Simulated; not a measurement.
# Si2Ni: a series of runs

Runs on Si2Ni, each read by itself: gap and moments.

The COD entry's cell or inner coordinates are ideal or old and differ from later refinements, so a difference from it is no clean test against experiment.

Method: DFT PBE, scalar-relativistic, plane waves, PAW.

27 further runs of the same task are left out: 27 set aside as unsound or not needed. Runs told in other sessions of the task aren't counted.

**1. Starting point**

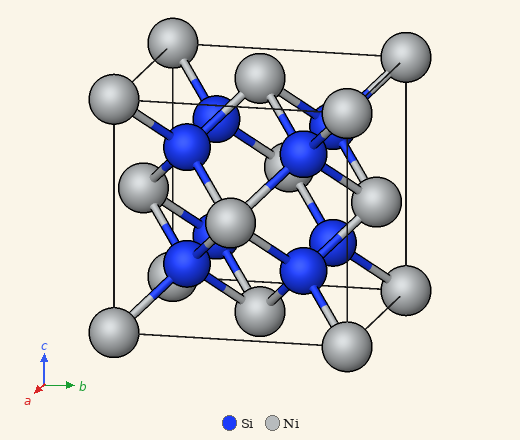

Start, viewed slightly off an axis; silicon blue, nickel light grey. Atoms on the faces are drawn again on the opposite ones. The cell drawn here is the conventional one.

As a file:

```
Si Ni
1.0
     0.00000    2.54883    2.54883
     2.54883    0.00000    2.54883
     2.54883    2.54883    0.00000
Si Ni
2 1
Direct
  0.25000 0.25000 0.25000
  0.75000 0.75000 0.75000
  0.00000 0.00000 0.00000
```

**2. Volume 11.039 Å³ an atom, total moment held at 0.625 muB a cell**

input.yaml

```yaml
crystal:
  lattice:
    - [0.0, 2.5488268344, 2.5488268344]
    - [2.5488268344, 0.0, 2.5488268344]
    - [2.5488268344, 2.5488268344, 0.0]
  atoms:
    - { symbol: Si, position: [0.25, 0.25, 0.25] }
    - { symbol: Si, position: [0.75, 0.75, 0.75] }
    - { symbol: Ni, position: [0.0, 0.0, 0.0], spin: 0.625 }
basis:
  ecutwfc: 520.0
kpoints:
  mp_grid: { grid: [14, 14, 14] }
hamiltonian:
  xc: pbe
  pseudopotentials: { kind: paw, paw: { folder: soft_1 } }
scf:
  occupations: { method: gaussian, width: 0.15 }
  lower_state_search: "off"
output:
  forces: true
  stress: true
  eigenvalues: true
  populations: true
magnetization:
  spin_polarized: true
  initial_magnetization: 0.625
  spin_locking: { lock_magnetization: hard }
```

Started as:

```sh
$ dft run input.yaml --threads 2 --pin off --max-ram 4096MiB --backend cpu --events-out ev --progress --plain --runs-dir out
```

What it wrote, shortened:

```text
Warning: output.stress: scf.convergence.dr2_threshold = 1e-7 eV (the SCF's general default) is looser than the 3e-10 eV advised for a printed stress (1e-10 eV for each atom of the cell: 3). What an SCF threshold leaves in a stress goes as its square root, and in the free energy as the [...]
Warning: RAYON_NUM_THREADS=2 ignored (pool sized by the plan → 2); use --threads N
[...]
Pseudopotentials: kind: paw
Pseudopotential: Si, paw, valence charge 4, recommended cutoff 420 eV (normal), <dir>
Pseudopotential: Ni, paw, valence charge 18, recommended cutoff 420 eV (normal), <dir>
Functional definition: PBE
[...]
Crystal: 3 atoms, lattice volume = 33.117 Å³
Basis set: ecut = 520 eV, 893 PW (Γ), exchange–correlation on 54×54×54 points (8 copies of the dense FFT grid, shifted against one another)
Bands: 18, of which v1, the nominal top of the filled ones, is band 13 counted from 1 (12 counted from 0)
Symmetry: 48 space group operations
Space group: Fm-3m (ITA 225), of the structure as read, at distance tolerance 3.2e-5 Å
Magnetic group: BNS 225.116 (UNI 1618), of the structure as read, at distance tolerance 3.2e-5 Å
k-points: 104 of 2744
[...]
Starting moments: Σ|m| = 0.625 μB on 1 of 3 sites
[...]
SCF iter   1: F=—  HF=-7111.968733 eV  |F-HF|=—  |Δ(HF+E_count)|=         —  Δρ=5.77e-2 (↑2.64e-2 ↓5.77e-2)  dr2=2.56e0  dr2_m=1.70e-1  M=0.625 μB ∫|m|=0.625 μB  β_m=0.30  ethr=3.10e-3  ⟨swp⟩=5.2  Hψ=19066  notcnv=0
[...]
spin=Collinear: Kerker preconditioning applied to the charge; magnetization (m = ρ↑ − ρ↓) channel mixes plain (no charge-response kernel on spin).
[...]
SCF converged after 10 iterations
Stability checked in part: among states of this total moment the steps that led to this state did not find it unstable. No probe was made; neither looks for a lower state of another moment (fixed_total_moment; see scf.lower_state_search)
Magnetization: 0.6250 μB (13.3125 up, 12.6875 down)
Absolute magnetization: 0.6250 μB (∫|ρ↑−ρ↓|, with the PAW one-centre terms)
Spin contamination: 0.0003 ħ² per cell (⟨S²⟩ above its minimum at these occupations)
Per-site moments (μB) at R_I (Å): [(0.07955132119968605, 0.9105313752306223), (0.07955132119968626, 0.9105313752306223), (0.2670730710504538, 0.9105313752306223)]
Free energy (F): -7111.273929 eV
[...]
E sigma→0 (E₀):  -7111.267972 eV
Entropy (-TS):   -0.011915 eV (-3.972 meV/atom)
Fermi energy:    16.271734 (↑ 17.219935, ↓ 15.323533) eV
[...]
--- Forces (eV/Å), atoms counted from 1 ---
  atom   1  Si     0.00000000    -0.00000000     0.00000000
  atom   2  Si    -0.00000000     0.00000000    -0.00000000
  atom   3  Ni    -0.00000000     0.00000000     0.00000000
[...]
--- Stress (GPa, compression-positive) ---
       48.513864       0.000000       0.000000
        0.000000      48.513864       0.000000
        0.000000       0.000000      48.513864
  P = ⅓ Tr σ = 48.5139 GPa (485.139 kbar)
--- Band table (eV; the first three rows and the last of 208) ---
  k-point 0 ↑: bands = ["-89.0645", "-49.4797", "-49.4797", "-49.4797", "0.7825", "9.9403", "9.9403", "9.9403", "11.8526", "11.8526", "17.6647", "18.3463", "18.3463", "18.3463", "18.3929", "18.3929", "18.3929", "21.6014"]
[...]
--- Löwdin populations: 3 sites ---
  site symbol       q [e]    m [muB]
     0     Si      4.0381     0.1840
     1     Si      4.0381     0.1840
     2     Ni     17.4960     0.1942
  spilling = 0.016454 (of n_electrons = 26.000000)
```

Wall time 13 s (2 threads of Arm Neoverse N1, shared host); peak memory 0.39 GiB.

**3. Volume 11.847 Å³ an atom, total moment held at 0.625 muB a cell**

Edit input.yaml of step 2 so:

```diff
@@ -2,5 +2,5 @@
   lattice:
-    - [0.0, 2.5488268344, 2.5488268344]
-    - [2.5488268344, 0.0, 2.5488268344]
-    - [2.5488268344, 2.5488268344, 0.0]
+    - [0.0, 2.609555568, 2.609555568]
+    - [2.609555568, 0.0, 2.609555568]
+    - [2.609555568, 2.609555568, 0.0]
   atoms:
```

Started as:

```sh
$ dft run input.yaml --threads 2 --pin off --max-ram 4096MiB --backend cpu --events-out ev --progress --plain --runs-dir out
```

What it wrote, shortened:

```text
Warning: output.stress: scf.convergence.dr2_threshold = 1e-7 eV (the SCF's general default) is looser than the 3e-10 eV advised for a printed stress (1e-10 eV for each atom of the cell: 3). What an SCF threshold leaves in a stress goes as its square root, and in the free energy as the [...]
Warning: RAYON_NUM_THREADS=2 ignored (pool sized by the plan → 2); use --threads N
[...]
[... 4 set-up lines as earlier in the session ...]
[...]
Crystal: 3 atoms, lattice volume = 35.541 Å³
Basis set: ecut = 520 eV, 941 PW (Γ), exchange–correlation on 60×60×60 points (8 copies of the dense FFT grid, shifted against one another)
Bands: 18, of which v1, the nominal top of the filled ones, is band 13 counted from 1 (12 counted from 0)
[... 1 set-up line as earlier in the session ...]
Space group: Fm-3m (ITA 225), of the structure as read, at distance tolerance 3.3e-5 Å
[...]
Free energy (F): -7111.838428 eV
[...]
E sigma→0 (E₀):  -7111.832787 eV
Entropy (-TS):   -0.011282 eV (-3.761 meV/atom)
Fermi energy:    14.903286 (↑ 15.739381, ↓ 14.067190) eV
[...]
--- Forces (eV/Å), atoms counted from 1 ---
  atom   1  Si    -0.00000000     0.00000000     0.00000000
  atom   2  Si     0.00000000    -0.00000000     0.00000000
  atom   3  Ni    -0.00000000     0.00000000     0.00000000
[...]
--- Stress (GPa, compression-positive) ---
       27.301116       0.000000       0.000000
       -0.000000      27.301116       0.000000
       -0.000000      -0.000000      27.301116
  P = ⅓ Tr σ = 27.3011 GPa (273.011 kbar)
--- Band table (eV; the first three rows and the last of 208) ---
  k-point 0 ↑: bands = ["-90.1158", "-50.5221", "-50.5221", "-50.5221", "0.1325", "9.0714", "9.0714", "9.0714", "10.9175", "10.9175", "15.6125", "16.8769", "16.8769", "16.8769", "17.1169", "17.1169", "17.1169", "20.0082"]
[...]
--- Löwdin populations: 3 sites ---
  site symbol       q [e]    m [muB]
     0     Si      4.0546     0.1831
     1     Si      4.0546     0.1831
     2     Ni     17.4857     0.2075
  spilling = 0.015578 (of n_electrons = 26.000000)
```

Wall time 14 s (2 threads of Arm Neoverse N1, shared host); peak memory 0.41 GiB.

**4. Volume 12.655 Å³ an atom, total moment held at 0.625 muB a cell**

Edit input.yaml of step 3 so:

```diff
@@ -2,5 +2,5 @@
   lattice:
-    - [0.0, 2.609555568, 2.609555568]
-    - [2.609555568, 0.0, 2.609555568]
-    - [2.609555568, 2.609555568, 0.0]
+    - [0.0, 2.667582151, 2.667582151]
+    - [2.667582151, 0.0, 2.667582151]
+    - [2.667582151, 2.667582151, 0.0]
   atoms:
```

Started as:

```sh
$ dft run input.yaml --threads 2 --pin off --max-ram 4096MiB --backend cpu --events-out ev --progress --plain --runs-dir out
```

What it wrote, shortened:

```text
Warning: output.stress: scf.convergence.dr2_threshold = 1e-7 eV (the SCF's general default) is looser than the 3e-10 eV advised for a printed stress (1e-10 eV for each atom of the cell: 3). What an SCF threshold leaves in a stress goes as its square root, and in the free energy as the [...]
Warning: RAYON_NUM_THREADS=2 ignored (pool sized by the plan → 2); use --threads N
[...]
[... 4 set-up lines as earlier in the session ...]
[...]
Crystal: 3 atoms, lattice volume = 37.965 Å³
Basis set: ecut = 520 eV, 965 PW (Γ), exchange–correlation on 60×60×60 points (8 copies of the dense FFT grid, shifted against one another)
Bands: 18, of which v1, the nominal top of the filled ones, is band 13 counted from 1 (12 counted from 0)
[... 1 set-up line as earlier in the session ...]
Space group: Fm-3m (ITA 225), of the structure as read, at distance tolerance 3.4e-5 Å
[...]
Free energy (F): -7112.130364 eV
[...]
E sigma→0 (E₀):  -7112.124938 eV
Entropy (-TS):   -0.010851 eV (-3.617 meV/atom)
Fermi energy:    13.693248 (↑ 14.428501, ↓ 12.957996) eV
[...]
--- Forces (eV/Å), atoms counted from 1 ---
  atom   1  Si     0.00000000     0.00000000    -0.00000000
  atom   2  Si     0.00000000    -0.00000000     0.00000000
  atom   3  Ni    -0.00000000     0.00000000     0.00000000
[...]
--- Stress (GPa, compression-positive) ---
       12.134859      -0.000000       0.000000
       -0.000000      12.134859      -0.000000
       -0.000000      -0.000000      12.134859
  P = ⅓ Tr σ = 12.1349 GPa (121.349 kbar)
--- Band table (eV; the first three rows and the last of 208) ---
  k-point 0 ↑: bands = ["-91.0493", "-51.4491", "-51.4491", "-51.4491", "-0.4311", "8.3021", "8.3021", "8.3021", "10.0812", "10.0812", "13.8174", "15.5447", "15.5447", "15.5447", "16.0230", "16.0230", "16.0230", "18.6161"]
[...]
--- Löwdin populations: 3 sites ---
  site symbol       q [e]    m [muB]
     0     Si      4.0687     0.1817
     1     Si      4.0687     0.1817
     2     Ni     17.4775     0.2192
  spilling = 0.014812 (of n_electrons = 26.000000)
```

It took 13 s on 2 threads of Arm Neoverse N1, shared host; peak memory 0.42 GiB.

**5. Volume 13.463 Å³ an atom, total moment held at 0.625 muB a cell**

Edit input.yaml of step 4 so:

```diff
@@ -2,5 +2,5 @@
   lattice:
-    - [0.0, 2.667582151, 2.667582151]
-    - [2.667582151, 0.0, 2.667582151]
-    - [2.667582151, 2.667582151, 0.0]
+    - [0.0, 2.7231673631, 2.7231673631]
+    - [2.7231673631, 0.0, 2.7231673631]
+    - [2.7231673631, 2.7231673631, 0.0]
   atoms:
```

Started as:

```sh
$ dft run input.yaml --threads 2 --pin off --max-ram 4096MiB --backend cpu --events-out ev --progress --plain --runs-dir out
```

What it wrote, shortened:

```text
Warning: output.stress: scf.convergence.dr2_threshold = 1e-7 eV (the SCF's general default) is looser than the 3e-10 eV advised for a printed stress (1e-10 eV for each atom of the cell: 3). What an SCF threshold leaves in a stress goes as its square root, and in the free energy as the [...]
Warning: RAYON_NUM_THREADS=2 ignored (pool sized by the plan → 2); use --threads N
[...]
[... 4 set-up lines as earlier in the session ...]
[...]
Crystal: 3 atoms, lattice volume = 40.388 Å³
Basis set: ecut = 520 eV, 1067 PW (Γ), exchange–correlation on 60×60×60 points (8 copies of the dense FFT grid, shifted against one another)
Bands: 18, of which v1, the nominal top of the filled ones, is band 13 counted from 1 (12 counted from 0)
[... 2 set-up lines as earlier in the session ...]
[...]
Free energy (F): -7112.227263 eV
[...]
E sigma→0 (E₀):  -7112.222138 eV
Entropy (-TS):   -0.010250 eV (-3.417 meV/atom)
Fermi energy:    12.613522 (↑ 13.257588, ↓ 11.969455) eV
[...]
--- Forces (eV/Å), atoms counted from 1 ---
  atom   1  Si     0.00000000     0.00000000    -0.00000000
  atom   2  Si     0.00000000    -0.00000000    -0.00000000
  atom   3  Ni    -0.00000000     0.00000000     0.00000000
[...]
--- Stress (GPa, compression-positive) ---
        1.285250       0.000000      -0.000000
       -0.000000       1.285250       0.000000
        0.000000       0.000000       1.285250
  P = ⅓ Tr σ = 1.2853 GPa (12.853 kbar)
--- Band table (eV; the first three rows and the last of 208) ---
  k-point 0 ↑: bands = ["-91.8830", "-52.2782", "-52.2782", "-52.2782", "-0.9247", "7.6162", "7.6162", "7.6162", "9.3288", "9.3288", "12.2360", "14.3656", "14.3656", "14.3656", "15.0403", "15.0403", "15.0403", "17.3920"]
[...]
--- Löwdin populations: 3 sites ---
  site symbol       q [e]    m [muB]
     0     Si      4.0811     0.1799
     1     Si      4.0811     0.1799
     2     Ni     17.4700     0.2290
  spilling = 0.014148 (of n_electrons = 26.000000)
```

Run time: 14 s. Hardware: 2 threads of Arm Neoverse N1, shared host; peak memory 0.42 GiB.

**6. Volume 14.270 Å³ an atom, total moment held at 0.625 muB a cell**

Edit input.yaml of step 5 so:

```diff
@@ -2,5 +2,5 @@
   lattice:
-    - [0.0, 2.7231673631, 2.7231673631]
-    - [2.7231673631, 0.0, 2.7231673631]
-    - [2.7231673631, 2.7231673631, 0.0]
+    - [0.0, 2.7765473069, 2.7765473069]
+    - [2.7765473069, 0.0, 2.7765473069]
+    - [2.7765473069, 2.7765473069, 0.0]
   atoms:
```

Started as:

```sh
$ dft run input.yaml --threads 2 --pin off --max-ram 4096MiB --backend cpu --events-out ev --progress --plain --runs-dir out
```

What it wrote, shortened:

```text
Warning: output.stress: scf.convergence.dr2_threshold = 1e-7 eV (the SCF's general default) is looser than the 3e-10 eV advised for a printed stress (1e-10 eV for each atom of the cell: 3). What an SCF threshold leaves in a stress goes as its square root, and in the free energy as the [...]
Warning: RAYON_NUM_THREADS=2 ignored (pool sized by the plan → 2); use --threads N
[...]
[... 4 set-up lines as earlier in the session ...]
[...]
Crystal: 3 atoms, lattice volume = 42.810 Å³
Basis set: ecut = 520 eV, 1139 PW (Γ), exchange–correlation on 60×60×60 points (8 copies of the dense FFT grid, shifted against one another)
Bands: 18, of which v1, the nominal top of the filled ones, is band 13 counted from 1 (12 counted from 0)
[... 1 set-up line as earlier in the session ...]
Space group: Fm-3m (ITA 225), of the structure as read, at distance tolerance 3.5e-5 Å
[...]
Free energy (F): -7112.185514 eV
[...]
E sigma→0 (E₀):  -7112.180254 eV
Entropy (-TS):   -0.010520 eV (-3.507 meV/atom)
Fermi energy:    11.638649 (↑ 12.213397, ↓ 11.063900) eV
[...]
--- Forces (eV/Å), atoms counted from 1 ---
  atom   1  Si     0.00000000    -0.00000000     0.00000000
  atom   2  Si    -0.00000000     0.00000000    -0.00000000
  atom   3  Ni    -0.00000000     0.00000000     0.00000000
[...]
--- Stress (GPa, compression-positive) ---
       -6.293790       0.000000      -0.000000
       -0.000000      -6.293790       0.000000
        0.000000       0.000000      -6.293790
  P = ⅓ Tr σ = -6.2938 GPa (-62.938 kbar)
--- Band table (eV; the first three rows and the last of 208) ---
  k-point 0 ↑: bands = ["-92.6321", "-53.0243", "-53.0243", "-53.0243", "-1.3597", "7.0007", "7.0007", "7.0007", "8.6471", "8.6471", "10.8370", "13.3155", "13.3155", "13.3155", "14.1502", "14.1502", "14.1502", "16.3113"]
[...]
--- Löwdin populations: 3 sites ---
  site symbol       q [e]    m [muB]
     0     Si      4.0924     0.1768
     1     Si      4.0924     0.1768
     2     Ni     17.4634     0.2390
  spilling = 0.013530 (of n_electrons = 26.000000)
```

Wall time 15 s (2 threads of Arm Neoverse N1, shared host); peak memory 0.43 GiB.

**7. Volume 15.078 Å³ an atom, total moment held at 0.625 muB a cell**

Edit input.yaml of step 6 so:

```diff
@@ -2,5 +2,5 @@
   lattice:
-    - [0.0, 2.7765473069, 2.7765473069]
-    - [2.7765473069, 0.0, 2.7765473069]
-    - [2.7765473069, 2.7765473069, 0.0]
+    - [0.0, 2.8279930165, 2.8279930165]
+    - [2.8279930165, 0.0, 2.8279930165]
+    - [2.8279930165, 2.8279930165, 0.0]
   atoms:
```

Started as:

```sh
$ dft run input.yaml --threads 2 --pin off --max-ram 4096MiB --backend cpu --events-out ev --progress --plain --runs-dir out
```

What it wrote, shortened:

```text
Warning: output.stress: scf.convergence.dr2_threshold = 1e-7 eV (the SCF's general default) is looser than the 3e-10 eV advised for a printed stress (1e-10 eV for each atom of the cell: 3). What an SCF threshold leaves in a stress goes as its square root, and in the free energy as the [...]
Warning: RAYON_NUM_THREADS=2 ignored (pool sized by the plan → 2); use --threads N
[...]
[... 4 set-up lines as earlier in the session ...]
[...]
Crystal: 3 atoms, lattice volume = 45.234 Å³
Basis set: ecut = 520 eV, 1243 PW (Γ), exchange–correlation on 60×60×60 points (8 copies of the dense FFT grid, shifted against one another)
Bands: 18, of which v1, the nominal top of the filled ones, is band 13 counted from 1 (12 counted from 0)
[... 1 set-up line as earlier in the session ...]
Space group: Fm-3m (ITA 225), of the structure as read, at distance tolerance 3.6e-5 Å
[...]
Free energy (F): -7112.048720 eV
[...]
E sigma→0 (E₀):  -7112.043656 eV
Entropy (-TS):   -0.010128 eV (-3.376 meV/atom)
Fermi energy:    10.758084 (↑ 11.276980, ↓ 10.239187) eV
[...]
--- Forces (eV/Å), atoms counted from 1 ---
  atom   1  Si    -0.00000000     0.00000000     0.00000000
  atom   2  Si    -0.00000000     0.00000000    -0.00000000
  atom   3  Ni     0.00000000    -0.00000000    -0.00000000
[...]
--- Stress (GPa, compression-positive) ---
      -11.550438       0.000000       0.000000
       -0.000000     -11.550438      -0.000000
       -0.000000       0.000000     -11.550438
  P = ⅓ Tr σ = -11.5504 GPa (-115.504 kbar)
--- Band table (eV; the first three rows and the last of 208) ---
  k-point 0 ↑: bands = ["-93.3111", "-53.7014", "-53.7014", "-53.7014", "-1.7462", "6.4438", "6.4438", "6.4438", "8.0248", "8.0248", "9.5899", "12.3728", "12.3728", "12.3728", "13.3373", "13.3373", "13.3373", "15.3509"]
[...]
--- Löwdin populations: 3 sites ---
  site symbol       q [e]    m [muB]
     0     Si      4.1029     0.1727
     1     Si      4.1029     0.1727
     2     Ni     17.4578     0.2496
  spilling = 0.012939 (of n_electrons = 26.000000)
```

It took 18 s on 2 threads of Arm Neoverse N1, shared host; peak memory 0.44 GiB.

**8. Results**

| step | level | volume (Å³/atom) | pressure (GPa) | gap on the mesh (eV) | largest spin moment (μB) | time |
| --- | --- | --- | --- | --- | --- | --- |
| 2 | PBE, scalar-relativistic | 11.039 | 48.5 | metal | 0.27 | 13 s |
| 3 | PBE, scalar-relativistic | 11.847 | 27.3 | metal | 0.28 | 14 s |
| 4 | PBE, scalar-relativistic | 12.655 | 12.1 | metal | 0.29 | 13 s |
| 5 | PBE, scalar-relativistic | 13.463 | 1.3 | metal | 0.29 | 14 s |
| 6 | PBE, scalar-relativistic | 14.270 | -6.3 | metal | 0.30 | 15 s |
| 7 | PBE, scalar-relativistic | 15.078 | -11.6 | metal | 0.31 | 18 s |

Each row holds for the state that its run reached, which need not be the ground state, so the rows aren't joined into a trend here.
